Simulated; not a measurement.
# Single-point calculation of WSe2 (part 1 of 2)

System: WSe2 (P6₃/mmc, 6 atoms in the cell).
Method: DFT PBE+U, scalar-relativistic, plane waves, PAW, Ueff = 1 eV on W atom 1 d; Ueff = 1 eV on W atom 2 d, spin-polarised.

The structure derives from an entry of the Crystallography Open Database. It belongs to a series of runs on one base structure; here: random orbitals: random, high filling. Figures and captions count atoms from 1; the log counts them from 0 in places.

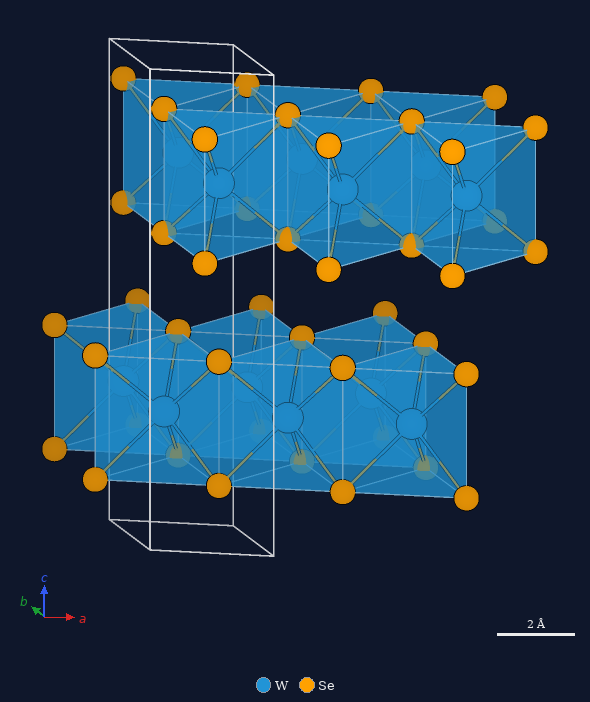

*The structure as given in the input (polyhedral view of the cell of the calculation, repeated 3 × 2 × 1, seen slightly off an axis; polyhedra are completed across the faces of the cell).*

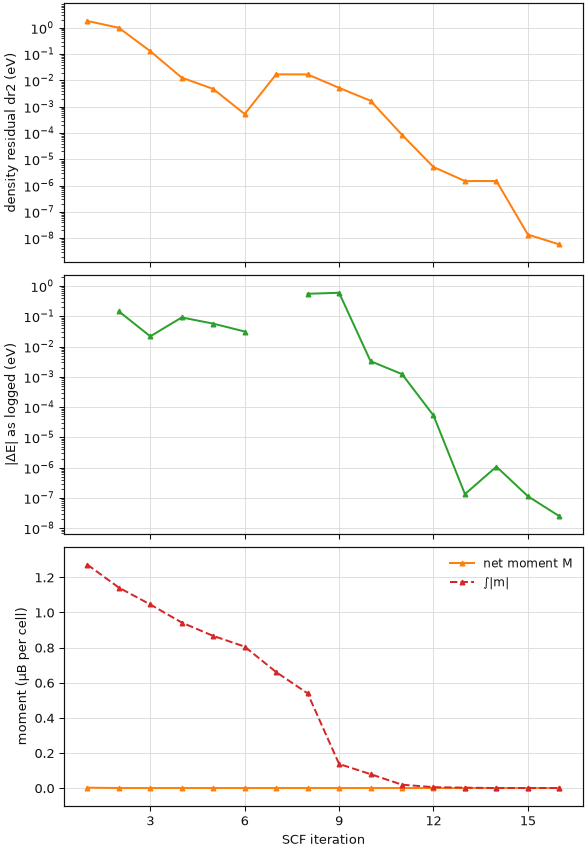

*Convergence of the self-consistent field: density residual dr2, size of the energy change and magnetic moment against the SCF iteration.*

The residual comes down, with one marked jump up, by a factor of about 30, at step 7. The net moment stays at 0.0 μB per cell, and ∫|m| falls to zero.

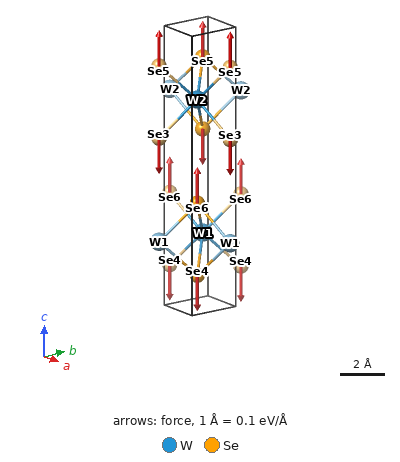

*Forces on the atoms as red arrows (ball-and-stick view of the cell of the calculation, seen slightly off an axis; neighbours outside the cell are drawn fainter; atoms are numbered from 1 in the order of the input).*

The largest act on all 4 Se atoms (0.17 eV/Å). The geometry is not a stationary point of this energy.

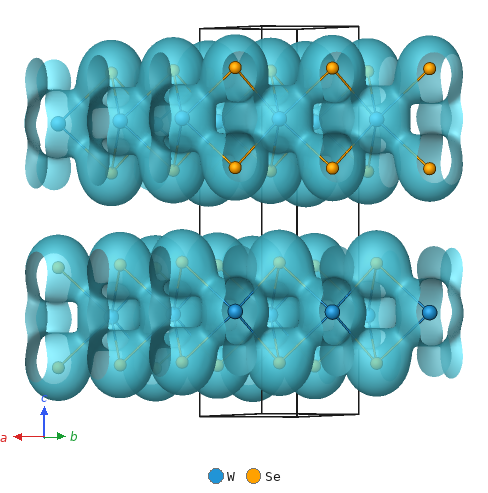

*Isosurface of the valence electron density at 0.4 e/Å³ (cyan), seen at an oblique angle. Sticks mark near contacts. The outline is the cell set on symmetry axes.*

At this value the density is joined into sheets; it holds about 85 % of the electrons treated as valence (semicore included). On the grid the lowest density along these lines, outside the cores, is 0.55 e/Å³ (W–Se, 2.53 Å). In a PAW calculation such maps are meaningful between the atoms, not at the nuclei.

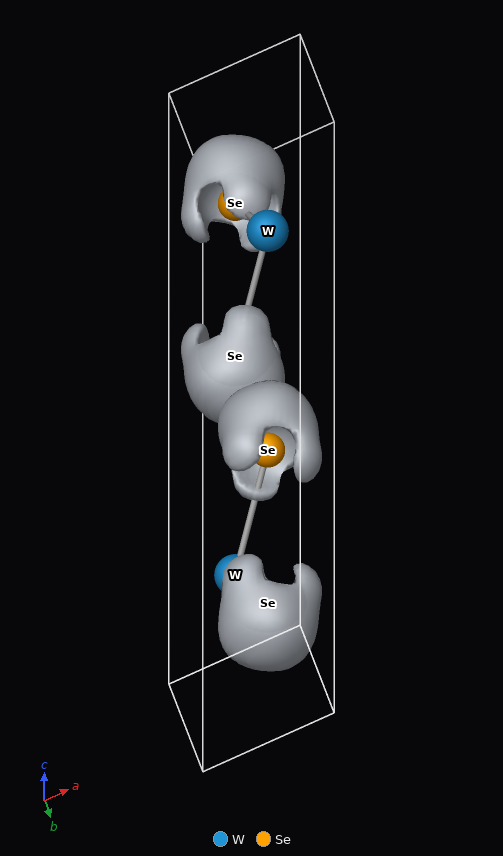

*Isosurface of the electron localisation function at 0.75 (grey), seen at an oblique angle. Core shells and regions of very low density are left out. Sticks mark near contacts. The outline is the cell set on symmetry axes.*

Profiles from the grid: W–Se (2.53 Å): the ELF is about 0.55 at the midpoint.

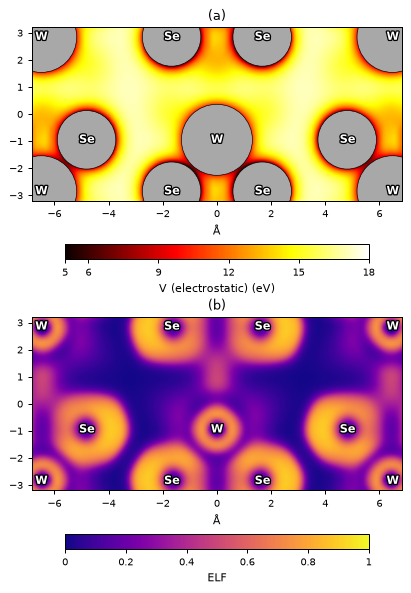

*(a) electrostatic potential energy of an electron; (b) electron localisation function on the (110) plane of the conventional cell. Grey discs, where drawn, cover atomic cores.*

The plane passes through W and Se nuclei. W–Se (2.53 Å): the ELF is about 0.55 at the midpoint. The strong features right at W lie inside the PAW spheres (semicore, d or f shells) and say nothing about bonding. Outside the cores the potential energy rises away from the atoms and is highest about 2.4 Å from the nearest atoms; outside the discs it spans about 11 eV, and its zero is arbitrary.

The input that produced these results follows, with the program's output.

## Input file
```yaml
crystal:
  lattice:
    - [3.28999882, 0.0, 0.0]
    - [-1.64499941, 2.84922255, 0.0]
    - [0.0, 0.0, 12.97000144]
  atoms:
    - { symbol: W, position: [0.3333333333, 0.6666666667, 0.25], spin: 2.0 }
    - { symbol: W, position: [0.6666666667, 0.3333333333, 0.75], spin: 2.0 }
    - { symbol: Se, position: [0.3333333333, 0.6666666667, 0.621] }
    - { symbol: Se, position: [0.6666666667, 0.3333333333, 0.121] }
    - { symbol: Se, position: [0.3333333333, 0.6666666667, 0.879] }
    - { symbol: Se, position: [0.6666666667, 0.3333333333, 0.379] }
basis:
  ecutwfc: 420
  ecutrho_ratio: 4
kpoints:
  mp_grid: { grid: [7, 7, 2] }
hamiltonian:
  xc: pbe
  hubbard:
    sites:
      - { site: 0, l: d, u_eff: 1.0, starting_ns: [{ spin: up, occupation_matrix: s0up }, { spin: down, occupation_matrix: s0down }] }
      - { site: 1, l: d, u_eff: 1.0, starting_ns: [{ spin: up, occupation_matrix: s1up }, { spin: down, occupation_matrix: s1down }] }
    occupation_matrices:
      s0up:
        matrix:
          - [0.18876, 0.27955, 0.19874, -0.0872, -0.08122]
          - [0.27955, 0.79432, -0.11421, -0.18264, -0.10718]
          - [0.19874, -0.11421, 0.88568, -0.04828, -0.13462]
          - [-0.0872, -0.18264, -0.04828, 0.06975, 0.03861]
          - [-0.08122, -0.10718, -0.13462, 0.03861, 0.06149]
      s0down:
        matrix:
          - [0.02, 0.0, 0.0, 0.0, 0.0]
          - [0.0, 0.02, 0.0, 0.0, 0.0]
          - [0.0, 0.0, 0.02, 0.0, 0.0]
          - [0.0, 0.0, 0.0, 0.02, 0.0]
          - [0.0, 0.0, 0.0, 0.0, 0.02]
      s1up:
        matrix:
          - [0.93476, 0.1646, 0.00515, -0.07115, 0.00765]
          - [0.1646, 0.04968, -0.00473, -0.01252, 0.0065]
          - [0.00515, -0.00473, 0.54093, -0.0266, -0.47197]
          - [-0.07115, -0.01252, -0.0266, 0.02685, 0.02314]
          - [0.00765, 0.0065, -0.47197, 0.02314, 0.44778]
      s1down:
        matrix:
          - [0.02, 0.0, 0.0, 0.0, 0.0]
          - [0.0, 0.02, 0.0, 0.0, 0.0]
          - [0.0, 0.0, 0.02, 0.0, 0.0]
          - [0.0, 0.0, 0.0, 0.02, 0.0]
          - [0.0, 0.0, 0.0, 0.0, 0.02]
    ns_hold: { iters: 5 }
scf:
  occupations: { method: gaussian, width: 0.05 }
  lower_state_search: "off"
  max_iter: 150
output:
  forces: true
  stress: true
  eigenvalues: true
  populations: true
  hubbard: { sites: [{ site: 0, l: d }, { site: 1, l: d }] }
  write_density: true
  write_potential: true
  elf: true
  volumetric_format: npy
magnetization:
  spin_polarized: true
```

Command:
```bash
dft run input.yaml --threads 4 --pin off --max-ram 6144MiB --backend cpu --events-out ev --progress --plain --runs-dir out
```

## What the program printed
```
Warning: crystal.symmetry: narrowed to the stabiliser of the occupation matrices — unitary ops 24 → 1; lowered by the specified shells (site 0, l: d), (site 1, l: d); largest admitted image defect 4.4e-16, smallest excluded 3.8e-1 — at a splitting's scale: the group the occupation matrices' own texture admits
W: projections on atomic orbitals take those of the free atom [Kr 4d10 4f14] 5s2 5p6 5d4 6s2, of charge +0.00 (hamiltonian.pseudopotentials.projection_atoms); the dataset's partial waves leave at most 6.5e-5 of an orbital's norm unspanned inside its sphere
Se: projections on atomic orbitals take those of the free atom [Ar] 3d10 4s2 4p4, of charge +0.00 (hamiltonian.pseudopotentials.projection_atoms); the dataset's partial waves leave at most 2.3e-6 of an orbital's norm unspanned inside its sphere
Engine: dft, aarch64-unknown-linux-gnu
Pseudopotentials: kind: paw
Pseudopotential: W, paw, valence charge 14, recommended cutoff 420 eV (normal), W.paw
Pseudopotential: Se, paw, valence charge 16, recommended cutoff 420 eV (normal), Se.paw
Functional definition: PBE
  parameter kappa = 0.804
  parameter beta = 0.06672455060314922
  exchange = pbe_x(kappa = kappa, mu = beta*pi^2/3)
  correlation = pbe_c(beta = beta)
Crystal: 6 atoms, lattice volume = 121.580 Å³
Basis set: ecut = 420 eV, 2419 PW (Γ), exchange–correlation on 48×48×180 points (8 copies of the dense FFT grid, shifted against one another)
Bands: 58, of which v1, the nominal top of the filled ones, is band 46 counted from 1 (45 counted from 0)
Symmetry: 1 space group operations
k-points: 50 of 98 (time reversal used)
Non-local potential: W, projectors of the file, l = 0: 3, l = 1: 2, l = 2: 2, l = 3: 1
Non-local potential: Se, projectors of the file, l = 0: 2, l = 1: 2, l = 2: 3, l = 3: 1
PAW form: soft (Blöchl's): semilocal exchange-correlation on the pseudo side does not see the compensation charge
PAW one-centre angular grid: W, 590 points (default); XC on 64 Gauss nodes
PAW one-centre angular grid: Se, 590 points (default); XC on 64 Gauss nodes
Initial density: superposition of atomic densities (chi_scale 0.1, normalization cell)
Starting moments: Σ|m| = 4 μB on 2 of 6 sites
Initial wavefunctions: pseudopotential atomic-orbital guess
Functional: x = pbe(κ = 0.804, μ = 0.2195149727645171), c = pbe(β = 0.06672455060314922)
iter 1 solved again at ethr=1.97e-3 eV; its pass at ethr=3.10e-3 eV (dr2=1.82e0 eV) is discarded
```

The run behind this (6 atoms in its input) took 69 s on 4 threads of Arm Neoverse N1, with a peak memory of 0.88 GiB. The host was shared, and the program was a development build.
